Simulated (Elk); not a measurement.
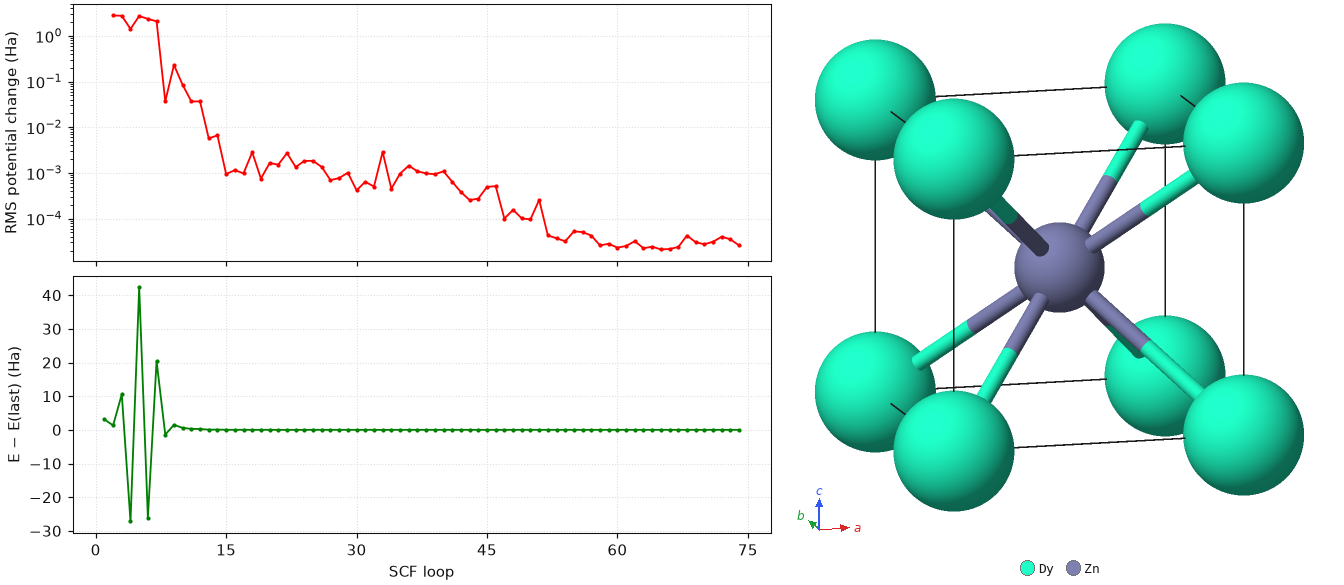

Beside the plot: the structure in its conventional cell.

The plot shows the SCF loops of a calculation: RMS potential change, total energy less its last value. The target for the potential change is 10⁻⁶ Ha, and the program also tests an averaged energy change.

System: DyZn (P4/mmm, 2 atoms in the cell).
Method: DFT, PBE, all-electron APW+lo, Dirac cores, scalar-relativistic bands with second-variational spin-orbit coupling in Elk; R·Gmax 8, smearing of 0.082 eV, 9×9×9 k-mesh.
Setting under test: spin-orbit coupling on.

How did this run end?

Answer. It was still iterating, at step 74, when the time limit ended it. After 2 sharp jumps up on the way, the potential change stalls around 3 × 10⁻⁵ from about step 52 on.

Run time: the Elk run behind this (2 atoms in its input) was stopped at its time limit after 25 min of wall time on one thread of Intel Xeon Platinum 8488C (Sapphire Rapids). Command: `OMP_NUM_THREADS=1 elk`. The host was shared with other jobs, which can slow a run.
